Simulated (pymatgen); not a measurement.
# BaZnF₄: X-ray and neutron lines compared

BaZnF₄ in the orthorhombic space group Cmc2₁, a = 4.197 Å, b = 14.546 Å and c = 5.839 Å. The two patterns below are simulations from the same structure, for Ag Kα radiation (0.5609 Å) and neutrons of 1.594 Å (without magnetic scattering). The axis d doesn’t depend on the wavelength, so lines of the same planes stand at the same place.

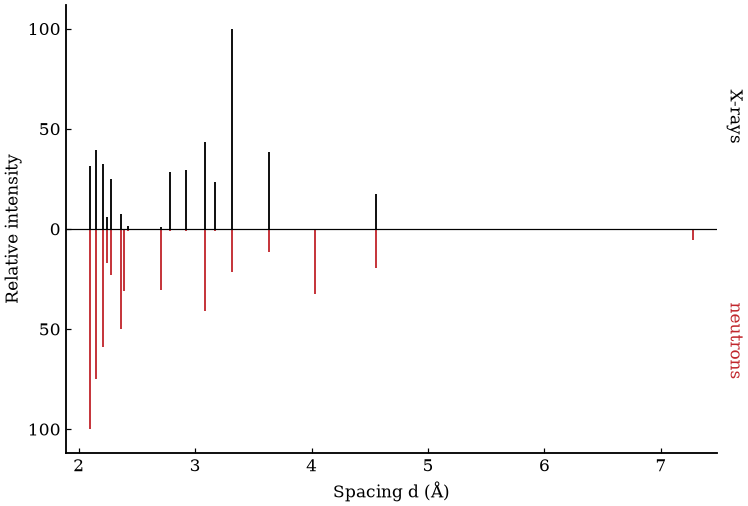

In the range that both cover, (111) (d = 3.318 Å) is the strongest line with X-rays and (200) (d = 2.099 Å) with neutrons. (200) goes from 32 % with X-rays to 100 % with neutrons. (111) goes from 100 % with X-rays to 21 % with neutrons. X-rays scatter from electrons, so Ba with 56 of them outweighs F with 9, and the atoms' scattering falls off towards small d. Neutrons scatter from nuclei, without such a fall-off, and with scattering lengths that have nothing to do with the number of electrons: 5.1 fm for Ba, 5.7 fm for Zn and 5.7 fm for F. The X-ray pattern was computed with B factors of 0.5 to 0.8 Å², the neutron pattern with B factors of 0.5 to 0.9 Å². Both patterns are scaled to their strongest line in the range shown; lines under about 1 % are missing.

Wall times of the underlying runs (pymatgen, BaZnF4), all on 1 thread of Arm Neoverse V2, shared host:

| run | wall time |
| --- | --- |
| X-ray powder pattern | 1.2 s |
| neutron powder pattern | 1.4 s |
